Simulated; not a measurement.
# MoSe2: optical spectrum from first principles

What colour and refractive index does MoSe2 have at this level of theory? The cell comes from an older database entry, whose edges can differ from later determinations, mostly by under a per cent.

Calculated with an electronic-structure code; DFT, PBE, plane-wave PAW, default files, scalar-relativistic, independent-particle optical response without local fields.

The database entry behind the starting cell has ideal inner coordinates that were not refined, so it need not match the best structure at ambient conditions.

**1. Starting point**

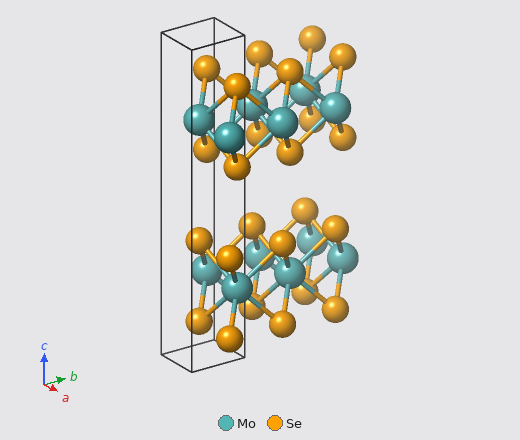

Start, viewed slightly off an axis; molybdenum teal, selenium orange. 2×3×1 cells are drawn.

**2. Ground state and bands**

The self-consistent density comes first; it also tells whether there is a gap, which decides the occupations and the need for a Drude term.

This step: DFT, PBE, plane-wave PAW, default files, scalar-relativistic, ground state.

File input.yaml:

```yaml
crystal:
  lattice:
    - [3.288, 0.0, 0.0]
    - [-1.644, 2.8474915276, 0.0]
    - [0.0, 0.0, 12.9]
  atoms:
    - { symbol: Mo, position: [0.6666666667, 0.3333333333, 0.75] }
    - { symbol: Mo, position: [0.3333333333, 0.6666666667, 0.25] }
    - { symbol: Se, position: [0.6666666667, 0.3333333333, 0.375] }
    - { symbol: Se, position: [0.3333333333, 0.6666666667, 0.875] }
    - { symbol: Se, position: [0.6666666667, 0.3333333333, 0.125] }
    - { symbol: Se, position: [0.3333333333, 0.6666666667, 0.625] }
kpoints:
  mp_grid: { grid: [8, 8, 2] }
  band_path:
    path:
      - [[0.0, 0.0, 0.0], [0.5, 0.0, 0.0], [0.33333333, 0.33333333, 0.0], [0.0, 0.0, 0.0], [0.0, 0.0, 0.5], [0.5, 0.0, 0.5], [0.33333333, 0.33333333, 0.5], [0.0, 0.0, 0.5]]
      - [[0.5, 0.0, 0.5], [0.5, 0.0, 0.0]]
      - [[0.33333333, 0.33333333, 0.0], [0.33333333, 0.33333333, 0.5]]
    npoints: 5
scf:
  occupations: { method: fermi_dirac, width: 0.05 }
  n_extra_bands: 10
hamiltonian:
  xc: pbe
  pseudopotentials: { kind: paw }
output:
  forces: true
  stress: true
  populations: true
  write_bands: true
```

The run is started by

```sh
dft run input.yaml --threads 4 --pin off --max-ram 8192MiB --backend cpu --events-out ev --progress --plain --runs-dir out
```

Numbers of over 12 decimals in the logs are rounded to 6 here.

Output:

```text
scf.n_extra_bands = 10 over 46 filled bands (N_el = 92.0): the run solves 56 bands
Engine: dft, x86_64-unknown-linux-gnu
Pseudopotentials: kind: paw
Pseudopotential: Mo, paw, valence charge 14, recommended cutoff 420 eV (normal), Mo.paw
Pseudopotential: Se, paw, valence charge 16, recommended cutoff 420 eV (normal), Se.paw
Functional definition: PBE
  parameter kappa = 0.804
  parameter beta = 0.066725
  exchange = pbe_x(kappa = kappa, mu = beta*pi^2/3)
  correlation = pbe_c(beta = beta)
Crystal: 6 atoms, lattice volume = 120.777 Å³
Basis set: ecut = 420 eV, 2395 PW (Γ), exchange–correlation on 48×48×180 points (8 copies of the dense FFT grid, shifted against one another)
Bands: 56, of which v1, the nominal top of the filled ones, is band 46 counted from 1 (45 counted from 0)
Symmetry: 24 space group operations
Space group: P63/mmc (ITA 194), of the structure as read, at distance tolerance 4.9e-5 Å
k-points: 20 of 128
Non-local potential: Mo, projectors of the file, l = 0: 3, l = 1: 2, l = 2: 2, l = 3: 1
Non-local potential: Se, projectors of the file, l = 0: 2, l = 1: 2, l = 2: 3, l = 3: 1
PAW form: soft (Blöchl's): semilocal exchange-correlation on the pseudo side does not see the compensation charge
PAW one-centre angular grid: Mo, 590 points (default); XC on 64 Gauss nodes
PAW one-centre angular grid: Se, 590 points (default); XC on 64 Gauss nodes
Initial density: superposition of atomic densities (neutral atoms: chi_scale 0, normalization atom), corrected by the library's trained network
Initial wavefunctions: pseudopotential atomic-orbital guess
Functional: x = pbe(κ = 0.804, μ = 0.219515), c = pbe(β = 0.066725)
SCF iter   1: F=—  HF=-31792.205833 eV  |F-HF|=—  |Δ(HF+E_count)|=         —  Δρ=4.89e-3  dr2=7.83e-3  ethr=1.77e-3  ⟨swp⟩=6.2  Hψ=3944  notcnv=0  defer=1
preconditioner: auto → Resta (q_TF=auto, 2.607 Å⁻¹)  ε∞=6.3  [insulator: Δε(μ)=0.945 eV  Ē_g=8.801 eV  σ=0.050 eV  W_gap=1.00  n_scr=40 (ndim 8)  ℏωp=20.3 eV  f_vac=0.059  D(μ)=0.00/eV (n_scr^D=0)  ε∞_Penn≈6.3]
SCF iter   2: F=—  HF=-31792.214840 eV  |F-HF|=—  |Δ(HF+E_count)|=   9.01e-3  Δρ=2.81e-3  dr2=2.44e-3  ethr=8.51e-6  ⟨swp⟩=2.0  Hψ=1733  notcnv=0  defer=10
SCF iter   3: F=—  HF=-31792.218888 eV  |F-HF|=—  |Δ(HF+E_count)|=   4.05e-3  Δρ=9.68e-4  dr2=1.74e-3  ethr=2.65e-6  ⟨swp⟩=2.1  Hψ=1532  notcnv=0  defer=10
SCF iter   4: F=—  HF=-31792.218883 eV  |F-HF|=—  |Δ(HF+E_count)|=   4.92e-6  Δρ=1.13e-4  dr2=9.24e-6  ethr=1.89e-6  ⟨swp⟩=2.2  Hψ=1343  notcnv=0  defer=10
SCF iter   5: F=—  HF=-31792.218878 eV  |F-HF|=—  |Δ(HF+E_count)|=   5.08e-6  Δρ=3.59e-5  dr2=1.71e-6  ethr=1.00e-8  ⟨swp⟩=2.0  Hψ=1915  notcnv=0  defer=10
SCF iter   6: F=—  HF=-31792.218879 eV  |F-HF|=—  |Δ(HF+E_count)|=   1.37e-6  Δρ=9.33e-6  dr2=2.78e-7  ethr=1.86e-9  ⟨swp⟩=2.0  Hψ=1474  notcnv=0  defer=10
SCF iter   7: F=-31792.218879 eV  HF=-31792.218879 eV  |F-HF|=7.39e-9  |Δ(HF+E_count)|=   1.05e-7  Δρ=2.78e-6  dr2=1.78e-8  ethr=1.09e-10  ⟨swp⟩=8.5  Hψ=4417  notcnv=0
SCF 1 converged in 7 iterations: F = -31792.218879 eV  dr2 = 1.78e-8
  greatest PAW one-centre occupation: 1.000 electrons in one spin orbital (limit 2), on the Se atom at site 4 (counted from 0), in its partial waves of l = 2
NSCF: frozen V_eff on 48 k-points
SCF converged after 7 iterations
Free energy (F): -31792.218879 eV
Harris-Foulkes:  -31792.218879 eV  (|F-HF|=7.39e-9)
Internal energy: -31792.218874 eV  (E = F + TS)
E sigma→0 (E₀):  -31792.218877 eV
Entropy (-TS):   -0.000005 eV (-0.001 meV/atom)
Fermi energy:    12.990417 eV
--- Per-component energies (eV) ---
  E_band       = -1628.646747
  E_kinetic    = 1365.639292
  E_local      = -12145.325378  (includes V_loc(G=0)·N_el)
  E_nonlocal   = -2095.765465
  E_hartree    = 5758.084054
  E_xc         = -788.295579
  E_vxc        = -856.830937  (∫ρ·V_xc dr)
  E_paw        = -14048.187095  (= ΣΔE_a)
  E_vpaw       = 587.482253  (= ΣTr[D̂ρ^β])
  E_aug_tail   = -0.002290  (compensation charges beyond the density's cutoff)
  E_ewald      = -9838.366413
  E_smearing   = -0.000005  (= −TS)
  E_closure    = -0.000000  (closes the sum)
  Σ components = -31792.218879   (vs F -31792.218879, Δ=0.00e0)
--- Forces (eV/Å), atoms counted from 1 ---
  atom   1  Mo     0.00000000     0.00000000    -0.00000000
  atom   2  Mo    -0.00000000     0.00000000     0.00000000
  atom   3  Se     0.00000000    -0.00000000     1.10228763
  atom   4  Se     0.00000000     0.00000000     1.10228763
  atom   5  Se     0.00000000    -0.00000000    -1.10228763
  atom   6  Se     0.00000000     0.00000000    -1.10228763
  max |Σ_I F_I| component: 1.79e-17 eV/Å
--- Stress (GPa, compression-positive) ---
        6.231513       0.000000      -0.000000
       -0.000000       6.231513       0.000000
       -0.000000       0.000000      11.648407
  P = ⅓ Tr σ = 8.0371 GPa (80.371 kbar)
--- Band table (eV; the first three rows and the last of 20) ---
  k-point 0: bands = [... 42 lower, 10.7573, 11.5061, 11.7089, 12.5872, 14.9951, 14.9951, 15.0458, 15.0458, ... 6 higher]
  k-point 1: bands = [... 42 lower, 10.7379, 10.7379, 12.3914, 12.3914, 15.0125, 15.0125, 15.0125, 15.0125, ... 6 higher]
  k-point 2: bands = [... 42 lower, 10.8328, 11.5119, 11.8761, 12.1941, 14.5585, 14.5703, 14.7270, 14.9055, ... 6 higher]
  k-point 19: bands = [... 42 lower, 10.0850, 10.0850, 11.8884, 11.8884, 13.6442, 13.6442, 14.8655, 14.8655, ... 6 higher]
--- Löwdin populations: 6 sites ---
  site symbol       q [e]
     0     Mo     13.7915
     1     Mo     13.7915
     2     Se     16.0185
     3     Se     16.0185
     4     Se     16.0185
     5     Se     16.0185
  spilling = 0.003726 (of n_electrons = 92.000000)
```

Run time: 12 s. Hardware: 4 threads of Intel Xeon at 2.50GHz (Skylake/Cascade Lake), shared host; peak memory 0.58 GiB; 32 s of CPU time.

Read-outs, printed or worked out from the files:

```
free energy                  : -31792.2189 eV
Fermi energy                 : 12.99 eV
gap by band count            : 0.9385 eV
electrons                    : 92
symmetry operations          : 24
pressure                     : 8.037 GPa
volume                       : 120.8 Å³
gap on the path              : 0.8800 eV
least direct gap on the path : 1.377 eV
```

There is a gap, 0.88 eV on the path, so no carriers' term is needed. The cell is left with a pressure of 8.0 GPa and forces up to 1.10 eV/Å, as it stands unrelaxed at this level.

Electronic bands along the path, in eV, zero at the Fermi level; v1 is the highest filled band, c1 the lowest empty one:

| point | v4 | v3 | v2 | v1 | c1 | c2 | c3 | c4 |
| --- | --- | --- | --- | --- | --- | --- | --- | --- |
| Γ | -2.23 | -1.48 | -1.28 | -0.40 | 2.00 | 2.00 | 2.06 | 2.06 |
| M | -1.80 | -1.73 | -1.62 | -1.61 | 0.96 | 1.01 | 1.33 | 1.59 |
| K | -2.87 | -2.87 | -1.06 | -0.89 | 0.48 | 0.48 | 1.36 | 2.27 |
| Γ | -2.23 | -1.48 | -1.28 | -0.40 | 2.00 | 2.00 | 2.06 | 2.06 |
| A | -2.25 | -2.25 | -0.60 | -0.60 | 2.02 | 2.02 | 2.02 | 2.02 |
| L | -1.71 | -1.71 | -1.66 | -1.66 | 0.98 | 0.98 | 1.47 | 1.47 |
| H | -3.01 | -3.01 | -0.99 | -0.99 | 0.49 | 0.49 | 1.81 | 1.81 |
| A | -2.25 | -2.25 | -0.60 | -0.60 | 2.02 | 2.02 | 2.02 | 2.02 |
| jump to L | -1.71 | -1.71 | -1.66 | -1.66 | 0.98 | 0.98 | 1.47 | 1.47 |
| M | -1.80 | -1.73 | -1.62 | -1.61 | 0.96 | 1.01 | 1.33 | 1.59 |
| jump to K | -2.87 | -2.87 | -1.06 | -0.89 | 0.48 | 0.48 | 1.36 | 2.27 |
| H | -3.01 | -3.01 | -0.99 | -0.99 | 0.49 | 0.49 | 1.81 | 1.81 |

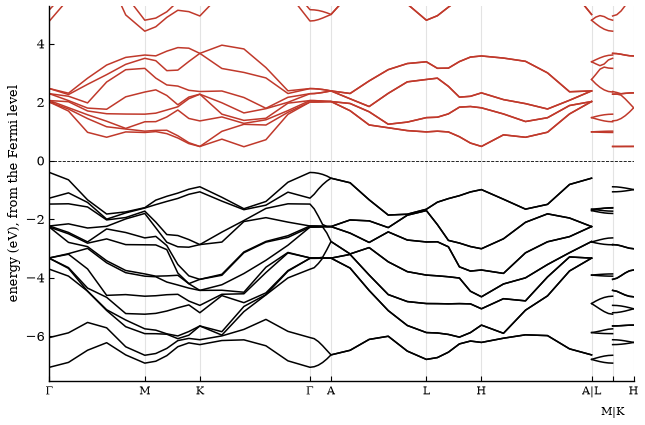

Electronic bands along the path; lines of filled and empty bands in two colours.

**3. Spectrum**

The spectrum is a sum over vertical transitions between filled and empty bands at the fixed density, so many empty bands are needed.

This step: DFT, PBE, plane-wave PAW, default files, scalar-relativistic, independent-particle optical response without local fields.

input.yaml, the sections that differ from step 2:

```yaml
kpoints:
  mp_grid: { grid: [8, 8, 2] }
scf:
  occupations: { method: fixed }
output:
  optics:
    e_range: [0, 14]
    de: 0.05
    sigma: 0.1
    nscf_kmesh: { grid: [9, 9, 2] }
    bands: { spectra_wanted_up_to: 14 }
# crystal, hamiltonian: as in step 2
```

Output:

```text
[...]
Crystal: 6 atoms, lattice volume = 120.777 Å³
Basis set: ecut = 420 eV, 2395 PW (Γ)
Bands: 56, of which v1, the nominal top of the filled ones, is band 46 counted from 1 (45 counted from 0)
Symmetry: 24 space group operations
[...]
k-points: 20 of 128
[...]
SCF iter   1: F=—  HF=-31792.205844 eV  |F-HF|=—  |Δ(HF+E_count)|=         —  Δρ=4.89e-3  dr2=7.81e-3  ethr=1.77e-3  ⟨swp⟩=4.9  Hψ=3430  notcnv=0  defer=141
[...]
SCF iter  10: F=-31792.218890 eV  HF=-31792.218890 eV  |F-HF|=1.82e-11  |Δ(HF+E_count)|=  5.31e-10  Δρ=8.50e-8  dr2=7.53e-12  ethr=1.00e-12  ⟨swp⟩=9.0  Hψ=4521  notcnv=0
SCF 1 converged in 10 iterations: F = -31792.218890 eV  dr2 = 7.53e-12
[...]
NSCF: frozen V_eff on 24 k-points
[...]
output.optics: what the bands over the 90 summed would add to eps1, eps2 and the energy-loss function is held between a lower and an upper bound (6 Lanczos steps). eps1, eps2 and their loss function (loss_summed_bands) are given on every row as the summed bands alone make them. Along an axis, on a row where the two bounds hold the loss function to about 1 % of the greater of itself and 0.5 % of |1/eps|, its cell (loss_completed) is given, with the completed eps1 and eps2 that it is formed of (a cell that is left empty reads nan in the table and null in the record). The two bounds hold it so along every axis on all 281 rows up to 14.000 eV. [rest of the remark cut]
SCF converged after 10 iterations
Free energy (F): -31792.218890 eV
[...]
Internal energy: -31792.218890 eV  (E = F + TS)
E sigma→0 (E₀):  -31792.218890 eV
Fermi energy:    12.587282 eV
[...]
--- Band table (eV; the first three rows and the last of 20) ---
  k-point 0: bands = [... 42 lower, 10.7573, 11.5061, 11.7090, 12.5873, 14.9952, 14.9952, 15.0459, 15.0459, ... 6 higher]
  k-point 1: bands = [... 42 lower, 10.7380, 10.7380, 12.3914, 12.3914, 15.0125, 15.0125, 15.0125, 15.0125, ... 6 higher]
  k-point 2: bands = [... 42 lower, 10.8328, 11.5119, 11.8761, 12.1941, 14.5586, 14.5703, 14.7270, 14.9055, ... 6 higher]
  k-point 19: bands = [... 42 lower, 10.0851, 10.0851, 11.8884, 11.8884, 13.6443, 13.6443, 14.8655, 14.8655, ... 6 higher]
```

Run time: 3 min. Hardware: 4 threads; peak memory 1.6 GiB.

Numbers from this step:

* electronic dielectric constant ε∞, mean over x, y and z (by symmetry where fewer were run): 15.03
* absorption onset, first axis (α over 10⁴ cm⁻¹, or the direct gap if that lies higher): 1.377 eV
* main peak of Im epsilon, first axis: 2.772 eV
* photocurrent from vertical transitions in a film 500 nm thick on a perfect mirror (two passes), AM1.5G, no front reflection, all carriers collected: 33.69 mA/cm²
* least direct gap on the mesh: 1.377 eV
* bands summed: 90
* spectra valid up to: 20.51 eV
* program's estimate of the k-sum error in Im epsilon: 0.07 %
* electrons in the f-sum: 44.77

The Im ε has structure finer than the step of the table below, so its rows give means over 0.5 eV, whole bins alone (the curve runs from 0 to 14 eV). Peaks (eV: height): E ∥ x or y 2.75: 29.5, 4.20: 20.2, 9.90: 6.32; E ∥ z 2.40: 8.32, 4.75: 24.9, 5.45: 19.8, 8.80: 10.1.

Im ε against photon energy; means over each step:

```
photon energy (eV)  E ∥ x or y    E ∥ z
               0.5           0        0
               1.0     0.00554        0
               1.5        5.02  0.00564
               2.0        10.1     1.02
               2.5        25.5     6.73
               3.0        24.7     5.65
               3.5        15.2     5.69
               4.0        16.3     6.87
               4.5        15.0     14.2
               5.0        11.7     19.5
               5.5        9.49     17.1
               6.0        8.30     8.70
               6.5        5.56     5.92
               7.0        3.91     6.60
               7.5        3.10     6.66
               8.0        1.95     6.23
               8.5        2.70     8.70
               9.0        3.69     8.63
               9.5        4.89     6.76
              10.0        5.96     6.02
              10.5        4.91     4.67
              11.0        4.52     4.64
              11.5        3.72     3.40
              12.0        2.78     2.50
              12.5        2.48     1.97
              13.0        2.42     1.83
              13.5        2.05     1.99
```

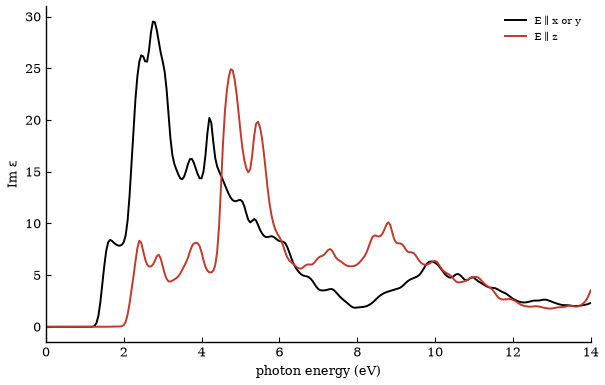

Im ε against photon energy.

Re ε against photon energy:

```csv
photon energy (eV),E ∥ x or y,E ∥ z
0,17.3,10.5
1,19.8,11.1
2,25.9,15.0
3,3.52,9.99
4,4.16,11.2
5,-2.37,1.71
6,-3.33,-3.26
7,-2.88,1.59
8,-0.395,2.01
9,1.51,-1.70
10,-0.281,-2.46
11,-1.57,-2.44
12,-2.03,-2.63
13,-1.50,-1.40
14,-1.11,-0.860
```

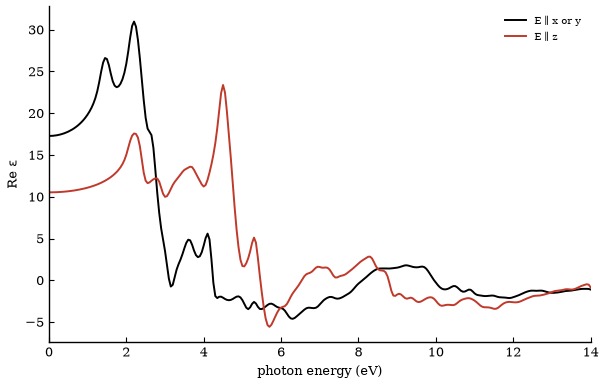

Re ε, plotted against photon energy.

(Part 1 of 2 ends here.)

[Logs are printed without paths, hosts, clocks, repeated set-up lines and the standing remarks that a program may print on its own settings, such as how far it seeks lower states.]

[Hosts, paths, dates, database ids (printed as entryN), source tags and the programs' standing remarks are cut or masked in the printed files.]
